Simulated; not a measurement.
## Saddle-point search, with input and output: CH2F3 (charge −1)

The run: saddle-point search of CH2F3, charge −1. Method and program: RKS PBE0-D4/def2-TZVPD.

The geometry is a guess of a transition state. The reaction was set up to form C2–F4 and to break F1–C2 (atoms counted from 1 in the order of the input); sticks are drawn by distance alone. Figures and captions count atoms from 1; the log counts them from 0 in places.

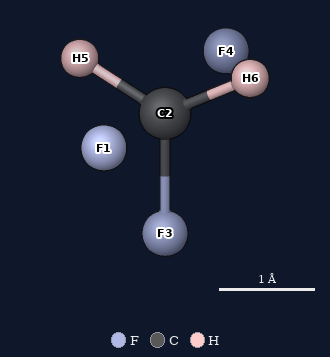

*The structure as given in the input (ball-and-stick view, seen at an oblique angle; atoms are numbered from 1 in the order of the input).*

Input
```yaml
crystal:
  periodic: [false, false, false]
  atoms:
    - {symbol: F, position_ang: [-1.478237, -1.019946, -0.084956]}
    - {symbol: C, position_ang: [-0.001318, 0.000398, 0.003641]}
    - {symbol: F, position_ang: [0.357210, -0.206960, -1.256886]}
    - {symbol: F, position_ang: [1.392663, 1.069607, 0.386356]}
    - {symbol: H, position_ang: [-0.647804, 0.844159, 0.204138]}
    - {symbol: H, position_ang: [0.377585, -0.687259, 0.747707]}
basis:
  gaussian: {orbitals: def2-TZVPD}
total_charge: -1
hamiltonian: {xc: pbe0, dispersion: d4}
saddle:
  f_tol: 0.01
  max_steps: 50
  order_check: false
  mode_guess:
    - [-0.2948, -0.1804, 0.0478]
    - [0.6771, 0.4931, 0.1120]
    - [0.0687, 0.0504, 0.0124]
    - [-0.2444, -0.2121, -0.1365]
    - [-0.1024, -0.0768, -0.0174]
    - [-0.1042, -0.0742, -0.0183]
```

The program's output
```
Functional definition: PBE0
  name "PBE0"
  cite "Adamo & Barone, J. Chem. Phys. 110, 6158 (1999) doi:10.1063/1.478522"
  cite "Perdew, Burke & Ernzerhof, Phys. Rev. Lett. 77, 3865 (1996) doi:10.1103/PhysRevLett.77.3865"
  parent pbe
  parameter a = 0.25
  parameter kappa = 0.804
  parameter beta = 0.06672455060314922
  exchange = (1 - a)*pbe_x(kappa = kappa, mu = beta*pi^2/3) + a*exact_x
  correlation = pbe_c(beta = beta)
867 factors; their error is unknown
mean field evaluation 1: about -9214.1784 eV, gradient 2.4e1 eV
mean field evaluation 2: about -9213.1123 eV, gradient 3.9e1 eV
mean field evaluation 4: about -9215.2006 eV, gradient 3.0e0 eV
mean field evaluation 8: about -9215.2134 eV, gradient 2.4e-2 eV
mean field evaluation 16: about -9215.2292 eV, gradient 4.3e-5 eV
mean field -9215.22915671 eV, -338.6534252025 hartree, gradient 4.3e-5 eV, S^2 0.000000; 0 other end points of the search recorded, 0 dependent functions left out
the calculation of the forces begins
reference -9215.22919287 eV, -338.6534265313 hartree; 18, 18 occupied and 157, 157 virtual orbitals, 867 factors
these checks for a lower state are left out or cut short: stability, starts, cluster_reference, orbital_swaps, neighbouring_geometries, increment
867 factors; their error is unknown
mean field -9215.22975838 eV, -338.6534473132 hartree, gradient 2.6e-6 eV, S^2 0.000000; 0 other end points of the search recorded, 0 dependent functions left out
[... from here on the field's lines of each further geometry are left out, up to the last ...]
saddle step   1: F+E_penalty+E_count = -9215.28291306 eV  max|allowed force component| = 2.270e-1 eV/Å  curvature = -12.5814 eV/Å²  mode residual = 1.67e-1 eV/Å²  Δτ_max = 0.0000 Å  (1 rotations, 3 force calls, 74 SCF iters)  cluster: 3 rotations left out, max|force component along them| = 2.813e-8 eV/Å
saddle step   2: F+E_penalty+E_count = -9215.28533892 eV  max|allowed force component| = 3.336e-2 eV/Å  curvature = -13.0358 eV/Å²  mode residual = 2.60e-1 eV/Å²  Δτ_max = 0.0079 Å  (1 rotations, 3 force calls, 81 SCF iters)  cluster: 3 rotations left out, max|force component along them| = 7.351e-9 eV/Å
saddle step   3: F+E_penalty+E_count = -9215.28532121 eV  max|allowed force component| = 3.138e-2 eV/Å  curvature = -13.0928 eV/Å²  mode residual = 9.54e-2 eV/Å²  Δτ_max = 0.0029 Å  (1 rotations, 3 force calls, 81 SCF iters)  cluster: 3 rotations left out, max|force component along them| = 6.327e-9 eV/Å
the calculation of the forces begins
reference -9215.23186335 eV, -338.6535246695 hartree; 18, 18 occupied and 157, 157 virtual orbitals, 867 factors
867 factors; their error is unknown
mean field evaluation 160: about -9214.1820 eV, gradient 2.4e1 eV
mean field -9215.23164953 eV, -338.6535168120 hartree, gradient 5.3e-6 eV, S^2 0.000000; 1 other end points of the search recorded, 0 dependent functions left out
the calculation of the forces begins
reference -9215.23168571 eV, -338.6535181414 hartree; 18, 18 occupied and 157, 157 virtual orbitals, 867 factors
saddle step   4: F+E_penalty+E_count = -9215.28537101 eV  max|allowed force component| = 3.230e-3 eV/Å  curvature = -13.0744 eV/Å² (error put at 0.0088; -13.0832 at half of saddle.amplitude)  mode residual = 9.13e-2 eV/Å²  Δτ_max = 0.0019 Å  (1 rotations, 9 force calls, 222 SCF iters)  cluster: 3 rotations left out, max|force component along them| = 5.338e-9 eV/Å
Total energy: -9215.28540719 eV, -338.6554923694 hartree
Atom 0 at    -1.480414    -1.020006    -0.081016 Å, force     0.000006     0.000166     0.000456 eV/Å
Atom 1 at    -0.001218     0.000510     0.003769 Å, force    -0.001035    -0.001840    -0.003230 eV/Å
Atom 2 at     0.356957    -0.206986    -1.256480 Å, force    -0.000497    -0.000165     0.000474 eV/Å
Atom 3 at     1.392560     1.071093     0.390738 Å, force     0.001432     0.001432     0.001333 eV/Å
Atom 4 at    -0.642958     0.837982     0.201634 Å, force    -0.000704     0.001325     0.000086 eV/Å
Atom 5 at     0.375173    -0.682596     0.741356 Å, force     0.000798    -0.000918     0.000882 eV/Å
Dipole moment:     0.033875    -0.020530    -0.121744 e Å
```

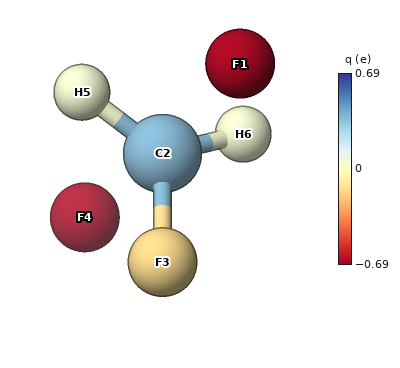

*Mulliken charges, as the colour of each atom (ball-and-stick view, seen at an oblique angle; atoms are numbered from 1 in the order of the input).*

By element: F −0.66 to −0.15, C +0.38 and H +0.04 e.

Results in brief

- outcome: converged
- total energy: −9215.2854 eV
- mean-field energy: −9215.2317 eV
- dispersion energy: −0.0537 eV
- largest force (length of the vector) at the end: 0.004 eV/Å
- hardware: 4 CPU threads, shared host
- wall time: 23 s (CPU time 86 s)
- peak memory: 0.33 GiB

The order of the saddle point was not checked.
